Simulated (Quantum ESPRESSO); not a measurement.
# Bands by layer and vacuum level of the (210) face of fcc Al (12-atom slab), part 3 of 11

Aim: the bands that angle-resolved photoemission would see on the (210) face of fcc Al (12-atom slab), and the vacuum level.

Quantum ESPRESSO 7.5; DFT, PBEsol, plane waves, ultrasoft GBRV pseudopotentials, scalar-relativistic.

So far. Step 2 (The crystal that the slab is cut from: self-consistent …): The run ends at a pressure of -2.10 GPa.

## 4. Projected DOS and spectra

projwfc.x splits the states by atom and shell, which the spectra need, since each shell has its own cross section.

Contents of projwfc.in:

```
&projwfc
  prefix = 'pes'
  outdir = './tmp'
  filpdos = 'pes'
  ngauss = 0
  degauss = 0.00735
  DeltaE = 0.05
  Emin = -22.17
  Emax = 19.83
/
```

Run with:

```bash
> OMP_NUM_THREADS=1 mpirun -n 8 projwfc.x -nk 8 -in projwfc.in > projwfc.out
```

The log of the run:

```text
[banner, memory and clock lines left out]
Program PROJWFC v.7.5 starts

          URL

     ./tmp/pes.save/

     IMPORTANT: XC functional enforced from input :
     Exchange-correlation= PBESOL
                           (   1   4  10   8   0   0   0)
     Any further DFT definition will be discarded
     Please, verify this is what you really want

     G-vector sticks info

     Gaussian broadening (read from input): ngauss,degauss=   0    0.007350

     Calling projwave ....

  Problem Sizes
  natomwfc =            4
  nbnd     =           14
  nkstot   =          256
  npwx     =          531
  nkb      =            9

     Atomic states used for projection
     (read from pseudopotential files):

     state #   1: atom   1 (Al ), wfc  1 (l=0 m= 1)
     state #   2: atom   1 (Al ), wfc  2 (l=1 m= 1)
     state #   3: atom   1 (Al ), wfc  2 (l=1 m= 2)
     state #   4: atom   1 (Al ), wfc  2 (l=1 m= 3)

 k =   0.0000000000  0.0000000000  0.0000000000
==== e(   1) =    -3.33738 eV ====
     psi = 0.994*[#   1]
    |psi|^2 = 0.994
==== e(   2) =    20.35392 eV ====

    |psi|^2 = 0.000
==== e(   3) =    20.35392 eV ====

    |psi|^2 = 0.000
==== e(   4) =    20.35392 eV ====

    |psi|^2 = 0.000
==== e(   5) =    21.57663 eV ====
     psi = 0.312*[#   2]+0.312*[#   3]+0.312*[#   4]
    |psi|^2 = 0.935
==== e(   6) =    21.57663 eV ====
     psi = 0.312*[#   2]+0.312*[#   3]+0.312*[#   4]
    |psi|^2 = 0.935
==== e(   7) =    21.57663 eV ====
     psi = 0.312*[#   2]+0.312*[#   3]+0.312*[#   4]
    |psi|^2 = 0.935
==== e(   8) =    24.22923 eV ====

    |psi|^2 = 0.000
==== e(   9) =    27.04439 eV ====

    |psi|^2 = 0.000
==== e(  10) =    27.04439 eV ====

    |psi|^2 = 0.000
==== e(  11) =    29.59227 eV ====

    |psi|^2 = 0.000
==== e(  12) =    32.13886 eV ====
     psi = 0.018*[#   2]+0.018*[#   3]+0.018*[#   4]
    |psi|^2 = 0.053
==== e(  13) =    32.13886 eV ====
     psi = 0.018*[#   2]+0.018*[#   3]+0.018*[#   4]
    |psi|^2 = 0.053
==== e(  14) =    32.13886 eV ====
     psi = 0.018*[#   2]+0.018*[#   3]+0.018*[#   4]
    |psi|^2 = 0.053

 k =   0.0353553391  0.0353553391 -0.0353553391
==== e(   1) =    -3.26968 eV ====
     psi = 0.918*[#   1]+0.025*[#   2]+0.025*[#   3]+0.025*[#   4]
    |psi|^2 = 0.994
==== e(   2) =    19.01380 eV ====
     psi = 0.115*[#   2]+0.115*[#   3]+0.115*[#   4]+0.031*[#   1]
    |psi|^2 = 0.378
[...]
psi = 0.079*[#   2]+0.079*[#   3]+0.079*[#   4]
[...]
psi = 0.079*[#   2]+0.079*[#   3]+0.079*[#   4]
[...]
psi = 0.233*[#   2]+0.233*[#   3]+0.233*[#   4]
[...]
psi = 0.233*[#   2]+0.233*[#   3]+0.233*[#   4]
[...]
psi = 0.160*[#   2]+0.160*[#   3]+0.160*[#   4]+0.044*[#   1]
[...]
psi = 0.004*[#   2]+0.004*[#   3]+0.004*[#   4]+0.001*[#   1]
[...]
psi = 0.002*[#   2]+0.002*[#   3]+0.002*[#   4]
[...]
psi = 0.002*[#   2]+0.002*[#   3]+0.002*[#   4]
[...]
psi = 0.005*[#   2]+0.005*[#   3]+0.005*[#   4]
[...]
psi = 0.008*[#   2]+0.008*[#   3]+0.008*[#   4]+0.003*[#   1]
[...]
psi = 0.015*[#   2]+0.015*[#   3]+0.015*[#   4]
[...]
psi = 0.015*[#   2]+0.015*[#   3]+0.015*[#   4]
[...]
k =   0.0707106781  0.0707106781 -0.0707106781
[...]
psi = 0.757*[#   1]+0.079*[#   2]+0.079*[#   3]+0.079*[#   4]
[...]
psi = 0.139*[#   1]+0.138*[#   2]+0.138*[#   3]+0.138*[#   4]
[...]
psi = 0.147*[#   2]+0.147*[#   3]+0.147*[#   4]
[...]
psi = 0.080*[#   1]+0.075*[#   2]+0.075*[#   3]+0.075*[#   4]
[...]
psi = 0.007*[#   1]+0.006*[#   2]+0.006*[#   3]+0.006*[#   4]
[...]
psi = 0.007*[#   1]+0.007*[#   2]+0.007*[#   3]+0.007*[#   4]
[...]
psi = 0.001*[#   1]
[...]
k =   0.1060660172  0.1060660172 -0.1060660172
[...]
psi = 0.605*[#   1]+0.130*[#   2]+0.130*[#   3]+0.130*[#   4]
[...]
psi = 0.274*[#   1]+0.134*[#   2]+0.134*[#   3]+0.134*[#   4]
[...]
psi = 0.082*[#   1]+0.036*[#   2]+0.036*[#   3]+0.036*[#   4]
[...]
psi = 0.014*[#   1]+0.005*[#   2]+0.005*[#   3]+0.005*[#   4]
[...]
psi = 0.004*[#   1]+0.002*[#   2]+0.002*[#   3]+0.002*[#   4]
[...]
k =   0.1414213562  0.1414213562 -0.1414213562
[...]
psi = 0.495*[#   1]+0.166*[#   2]+0.166*[#   3]+0.166*[#   4]
[...]
psi = 0.003*[#   1]
[...]
k =   0.1767766953  0.1767766953 -0.1767766953
[...]
k =   0.2121320344  0.2121320344 -0.2121320344
[...]
psi = 0.012*[#   1]
[...]
psi = 0.002*[#   1]
[...]
k =   0.2474873734  0.2474873734 -0.2474873734
[...]
psi = 0.011*[#   1]
[...]
k =   0.2828427125  0.2828427125 -0.2828427125
[...]
psi = 0.018*[#   1]
[...]
psi = 0.010*[#   1]
[...]
k =   0.3181980515  0.3181980515 -0.3181980515
[...]
psi = 0.014*[#   1]
[...]
psi = 0.009*[#   1]
[...]
k =  -0.3535533906 -0.3535533906  0.3535533906
[...]
psi = 0.978*[#   1]
[...]
psi = 0.021*[#   1]
[...]
k =   0.0707106781  0.0000000000 -0.0000000000
[...]
k =   0.1060660172  0.0353553391 -0.0353553391
[...]
k =   0.1414213562  0.0707106781 -0.0707106781
[...]
k =   0.1767766953  0.1060660172 -0.1060660172
[...]
k =   0.2121320344  0.1414213562 -0.1414213562
[...]
psi = 0.001*[#   1]
[...]
psi = 0.002*[#   1]
[...]
psi = 0.002*[#   1]
[...]
psi = 0.006*[#   1]
[...]
psi = 0.001*[#   1]
[...]
psi = 0.002*[#   1]
[...]
psi = 0.001*[#   1]
[...]
psi = 0.002*[#   1]
[...]
==== e(  12) =    36.6
[... cut ...]
*[#   2]+0.004*[#   3]+0.004*[#   4]
[...]
psi = 0.002*[#   1]
[...]
psi = 0.002*[#   1]
[...]
k =   0.3889087297  0.1767766953 -0.0353553391
[...]
psi = 0.003*[#   1]
[...]
k =   0.4242640687  0.2121320344 -0.0707106781
[...]
k =  -0.2474873734 -0.4596194078  0.6010407640
[...]
k =  -0.2121320344 -0.4242640687  0.5656854249
[...]
k =  -0.1767766953 -0.3889087297  0.5303300859
[...]
psi = 0.002*[#   2]+0.002*[#   3]+0.002*[#   4]
[...]
k =  -0.1414213562 -0.3535533906  0.4949747468
[...]
psi = 0.003*[#   2]+0.003*[#   3]+0.003*[#   4]
[...]
psi = 0.001*[#   1]
[...]
psi = 0.003*[#   2]+0.003*[#   3]+0.003*[#   4]
[...]
k =  -0.1060660172 -0.3181980515  0.4596194078
[...]
psi = 0.218*[#   2]+0.218*[#   3]+0.218*[#   4]+0.155*[#   1]
[...]
psi = 0.060*[#   2]+0.060*[#   3]+0.060*[#   4]+0.004*[#   1]
[...]
psi = 0.014*[#   2]+0.014*[#   3]+0.014*[#   4]+0.010*[#   1]
[...]
psi = 0.017*[#   2]+0.017*[#   3]+0.017*[#   4]+0.003*[#   1]
[...]
psi = 0.004*[#   2]+0.004*[#   3]+0.004*[#   4]
[...]
psi = 0.001*[#   2]+0.001*[#   3]+0.001*[#   4]
[...]
psi = 0.003*[#   2]+0.003*[#   3]+0.003*[#   4]
[...]
psi = 0.001*[#   2]+0.001*[#   3]+0.001*[#   4]
[...]
|psi|^2 = 0.001
==== e(  13) =    42.63436 eV ====

    |psi|^2 = 0.001
==== e(  14) =    44.56008 eV ====

    |psi|^2 = 0.001

 k =  -0.0707106781 -0.2828427125  0.4242640687
==== e(   1) =     1.37742 eV ====
     psi = 0.305*[#   1]+0.230*[#   2]+0.230*[#   3]+0.230*[#   4]
    |psi|^2 = 0.995
==== e(   2) =     8.17147 eV ====
     psi = 0.241*[#   2]+0.241*[#   3]+0.241*[#   4]+0.238*[#   1]
    |psi|^2 = 0.961
==== e(   3) =    11.81407 eV ====
     psi = 0.270*[#   1]+0.206*[#   2]+0.206*[#   3]+0.206*[#   4]
    |psi|^2 = 0.889
==== e(   4) =    15.00370 eV ====
     psi = 0.203*[#   2]+0.203*[#   3]+0.203*[#   4]+0.153*[#   1]
    |psi|^2 = 0.762
==== e(   5) =    21.27172 eV ====
     psi = 0.069*[#   2]+0.069*[#   3]+0.069*[#   4]
    |psi|^2 = 0.206
==== e(   6) =    21.75363 eV ====
     psi = 0.013*[#   1]+0.006*[#   2]+0.006*[#
```

Wall time 0.88 s (8 MPI ranks of Arm Neoverse V1, shared host).

This step gave:

- zero of energy: Fermi level
- share of occupied states in no projected shell: 0.0149 of the occupied states in the window
- DOS at the Fermi level: 0.454 states/eV/cell

The DOS has structure finer than the step of the table below, so its rows give means over 2 eV, whole bins alone (the curve runs from -11.4 to 12.0 eV). Peaks (eV: height): total 4.1: 0.651, 5.7: 0.806, 6.6: 0.667, 8.4: 0.692, 9.8: 0.707, 10.3: 0.721, 11.1: 0.800; Al 3p 2.8: 0.417, 3.8: 0.403, 4.1: 0.398, 5.0: 0.441, 5.7: 0.562, 6.5: 0.427, 7.5: 0.403; Al 3s -1.1: 0.156, 0.1: 0.187, 0.5: 0.163, 1.7: 0.175, 2.7: 0.154, 3.1: 0.15, 4.1: 0.159.

DOS against E, zero at the Fermi level; means over each step; values in states/eV/cell:

```
E (eV)  total   Al 3p   Al 3s
   -10  0.120  0.0620  0.0569
    -8  0.214   0.141  0.0723
    -6  0.275   0.188  0.0856
    -4  0.337   0.237  0.0971
    -2  0.367   0.260   0.100
     0  0.402   0.257   0.123
     2  0.455   0.281   0.129
     4  0.503   0.312   0.118
     6  0.562   0.377  0.0800
     8  0.537   0.281  0.0467
    10  0.585   0.186  0.0340
```

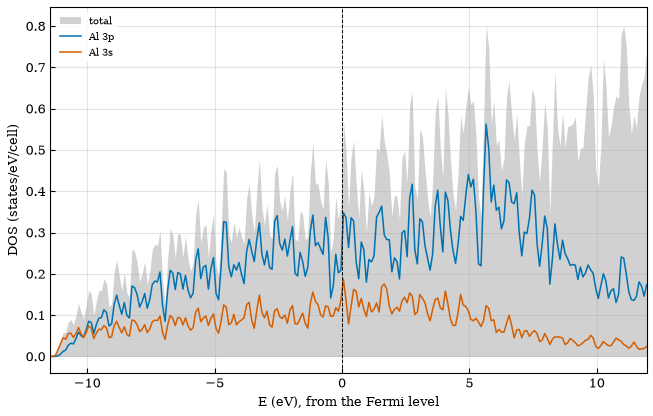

DOS against E.

The spectra weight each projected shell by its atomic cross section (Dirac–Hartree–Slater) and angular factor, for unpolarised light with the analyser at 90° from the beam. Broadening, on top of any smearing of the DOS itself: a Gaussian of 0.6 eV and a Lorentzian of 0.05 eV plus 0.08 times the binding energy (full widths), Fermi edge at 20 K. Curves are cut 10 eV under the photon energy, above any shell that the free atom's threshold puts out of reach, or at the lower edge of the window: 11.2 eV at 21.2 eV, 11.5 eV at 40.8 eV, 11.5 eV at 1486.7 eV and 11.5 eV at 8047.8 eV. Dipole terms alone, which is rough above 3 keV; no background, satellites or final-state effects.

Share of each shell in the spectrum's area (%), by photon energy:

```
shell  21.2 eV  40.8 eV  1486.7 eV  8047.8 eV
Al 3s     62.0     45.3       83.1       96.5
Al 3p     38.0     54.7       16.9        3.5
```

Cross sections used, in Mb an electron:

```
shell  21.2 eV  40.8 eV  1486.7 eV  8047.8 eV
Al 3s     0.15     0.15     3.5e-4     4.3e-6
Al 3p    0.070     0.10     4.0e-5     1.0e-7
```

At the Fermi level the DOS is 0.45 states/eV a cell, and on the broadened curves Al 3p holds 59 % of the total there.

## 5. Relaxation

System of this step: Al. The cell holds 12 atoms: 12 Al. Cell: a = 4.960 Å, b = 9.055 Å, c = 23.961 Å, α = 90.0°, β = 90.0°, γ = 155.9°. It derives from Al. How the cell was made: stoichiometric; both faces alike. Regions: L1, 1 atom (1 Al); L2, 1 atom (1 Al); L3, 1 atom (1 Al); mid, 4 atoms (4 Al); rest, 5 atoms (5 Al). Vacuum lies along c.

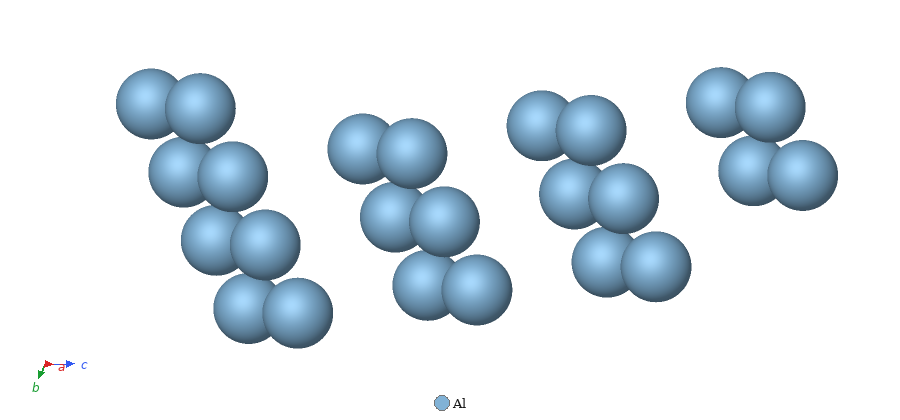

The cell of this step (aluminium light blue). Some periodic images of atoms are drawn too.

The cut or typed positions aren't at rest, and spectra shift with geometry, so the relaxation comes first. 4 atoms are held to stand for the bulk.

Contents of relax.in:

```
&control
  calculation = 'relax'
  prefix = 'pes'
  outdir = './tmp'
  pseudo_dir = './pp'
  tprnfor = .true.
  nstep = 45
  forc_conv_thr = 0.00117
/
&system
  ibrav = 0
  nat = 12
  ntyp = 1
  ecutwfc = 40.0
  ecutrho = 200.0
  occupations = 'smearing'
  nbnd = 29
  smearing = 'fd'
  degauss = 0.00367
/
&electrons
  conv_thr = 1.2e-08
  mixing_beta = 0.3
  electron_maxstep = 120
  mixing_mode = 'local-TF'
/
&ions
/
ATOMIC_SPECIES
Al 26.9815 al_pbesol_v1.uspp.F.UPF
CELL_PARAMETERS angstrom
 4.959739079 0.000000000 0.000000000
 -8.266231798 3.696771244 0.000000000
 0.000000000 0.000000000 23.960723567
ATOMIC_POSITIONS crystal
Al 1.000000000 0.316666667 0.707855233
Al 1.000000000 0.016666667 0.670063373
Al 1.000000000 0.716666667 0.632271512
Al 1.000000000 0.416666667 0.594479651
Al 1.000000000 0.116666667 0.556687791 0 0 0
Al 1.000000000 0.816666667 0.518895930 0 0 0
Al 1.000000000 0.516666667 0.481104070 0 0 0
Al 1.000000000 0.216666667 0.443312209 0 0 0
Al 1.000000000 0.916666667 0.405520349
Al 1.000000000 0.616666667 0.367728488
Al 1.000000000 0.316666667 0.329936627
Al 1.000000000 0.016666667 0.292144767
K_POINTS automatic
14 14 1 0 0 0
```

Run with:

```bash
> OMP_NUM_THREADS=1 mpirun -n 8 pw.x -nk 8 -in relax.in > relax.out
```

The log of the run:

```text
[banner, memory and clock lines left out]
Program PWSCF v.7.5 starts

          URL

     Message from routine setup:
     using ibrav=0 with symmetry is DISCOURAGED, use correct ibrav instead

     G-vector sticks info

     bravais-lattice index     =            0
     lattice parameter (alat)  =       9.3725  a.u.
     unit-cell volume          =    2964.6808 (a.u.)^3
     number of atoms/cell      =           12
     number of atomic types    =            1
     number of electrons       =        36.00
     number of Kohn-Sham states=           29
     kinetic-energy cutoff     =      40.0000  Ry
     charge density cutoff     =     200.0000  Ry
     scf convergence threshold =      1.2E-08
     mixing beta               =       0.3000
     number of iterations used =            8  local-TF  mixing
     energy convergence thresh.=      1.0E-04
     force convergence thresh. =      1.2E-03
     Exchange-correlation= SLA  PW   PSX  PSC
                           (   1   4  10   8   0   0   0)
     nstep                     =           45

     celldm(1)=   9.372549  celldm(2)=   0.000000  celldm(3)=   0.000000
     celldm(4)=   0.000000  celldm(5)=   0.000000  celldm(6)=   0.000000

     crystal axes: (cart. coord. in units of alat)
               a(1) = (   1.000000   0.000000   0.000000 )
               a(2) = (  -1.666667   0.745356   0.000000 )
               a(3) = (   0.000000   0.000000   4.831045 )

     reciprocal axes: (cart. coord. in units 2 pi/alat)
               b(1) = (  1.000000  2.236068 -0.000000 )
               b(2) = (  0.000000  1.341641  0.000000 )
               b(3) = (  0.000000 -0.000000  0.206995 )

     PseudoPot. # 1 for Al read from file:
     ./pp/al_pbesol_v1.uspp.F.UPF
     Pseudo is Ultrasoft + core correction, Zval =  3.0
     Generated by new atomic code, or converted to UPF format
     Using radial grid of  893 points,  3 beta functions with:
                l(1) =   0
                l(2) =   1
                l(3) =   2
     Q(r) pseudized with  8 coefficients,  rinner =    0.900   0.900   0.900
                                                       0.900   0.900

     atomic species   valence    mass     pseudopotential
     Al                3.00    26.98150     Al( 1.00)

      2 Sym. Ops., with inversion, found ( 1 have fractional translation)

   Cartesian axes

     site n.     atom                  positions (alat units)
         1        Al     tau(   1) = (   0.4722222   0.2360294   3.4196806  )
         2        Al     tau(   2) = (   0.9722222   0.0124226   3.2371064  )
         3        Al     tau(   3) = (  -0.1944444   0.5341718   3.0545322  )
[...]
11        Al     tau(  11) = (   0.4722222   0.2360294   1.5939388  )
[...]
Energy error            =      9.2E-05 Ry
     Gradient error          =      2.9E-03 Ry/Bohr

     number of scf cycles    =  10
     number of bfgs steps    =   9

     energy             old  =     -79.7697657544 Ry
     energy             new  =     -79.7698576013 Ry

     CASE: energy            _new < energy            _old

     new trust radius        =       0.0133344109 bohr
     new conv_thr            =       0.0000000001 Ry

ATOMIC_POSITIONS (crystal)
[...]
XML data file
     NEW-OLD atomic charge density approx. for the potential

[...]
per-process dynamical memory:   222.9 Mb

     Self-consistent Calculation

[...]
total energy              =     -79.76997013 Ry
[...]
ethr =  5.72E-13,  avg # of iterations =  1.4

[...]
total energy              =     -79.76997013 Ry
     estimated scf accuracy    <          1.8E-10 Ry

     iteration # 12     ecut=    40.00 Ry     beta= 0.30
     Davidson diagonalization with overlap
     ethr =  5.05E-13,  avg # of iterations =  2.0

[...]
End of self-consistent calculation

     Number of k-points >= 100: set verbosity='high' to print the bands.

     the Fermi energy is     1.1992 ev

!    total energy              =     -79.76997013 Ry
     estimated scf accuracy    <          6.1E-12 Ry
     smearing contrib. (-TS)   =      -0.00324936 Ry
     internal energy E=F+TS    =     -79.76672076 Ry

     The total energy is F=E-TS. E is the sum of the following terms:
     one-electron contribution =    -519.02980256 Ry
     hartree contribution      =     268.76813247 Ry
     xc contribution           =     -50.47339841 Ry
     ewald contribution        =     220.96834773 Ry

     convergence has been achieved in  12 iterations

     negative rho (up, down):  3.225E-04 0.000E+00

     Forces acting on atoms (cartesian axes, Ry/au):

[...]
atom   11 type  1   force =     0.00035105   -0.00015712    0.00083616
     atom   12 type  1   force =     0.00071113   -0.00031769   -0.00033435

     Total force =     0.004504     Total SCF correction =     0.000002
     Energy error            =      1.1E-04 Ry
     Gradient error          =      2.0E-03 Ry/Bohr

     number of scf cycles    =  11
     number of bfgs steps    =  10

     energy             old  =     -79.7698576013 Ry
     energy             new  =     -79.7699701262 Ry

     CASE: energy            _new < energy            _old

     new trust radius        =       0.0200016163 bohr
     new conv_thr            =       0.0000000001 Ry

ATOMIC_POSITIONS (crystal)
[...]
Al               1.0000000000        0.5166666670        0.4811040700    0   0   0
Al               1.0000000000        0.2166666670        0.4433122090    0   0   0
[...]
Al               1.0000001417        0.3145332800        0.3255462959
Al               1.0000000166        0.0142384758        0.2984749482

     XML data file
     NEW-OLD atomic charge density approx. for the potential

     negative rho (up, down):  3.216E-04 0.000E+00

     per-process dynamical memory:   222.9 Mb

     Self-consistent Calculation

     iteration #  1     ecut=    40.00 Ry     beta= 0.30
     Davidson diagonalization with overlap
```

Elapsed: 34 min, on 8 MPI ranks.

The run was cut off at the time limit before the relaxation met all its tests.

(Part 3 of 11 ends here.)

[Logs are printed without paths, hosts, clocks, repeated set-up lines and the standing remarks that a program may print on its own settings, such as how far it seeks lower states.]

[Hosts, paths, dates, database ids (printed as entryN), source tags and the programs' standing remarks are cut or masked in the printed files.]

[Maps of the electrostatic potential energy from the unnamed code leave out the sawtooth potential of an applied field or a dipole correction, so their vacuum need not be flat; work functions include it.]
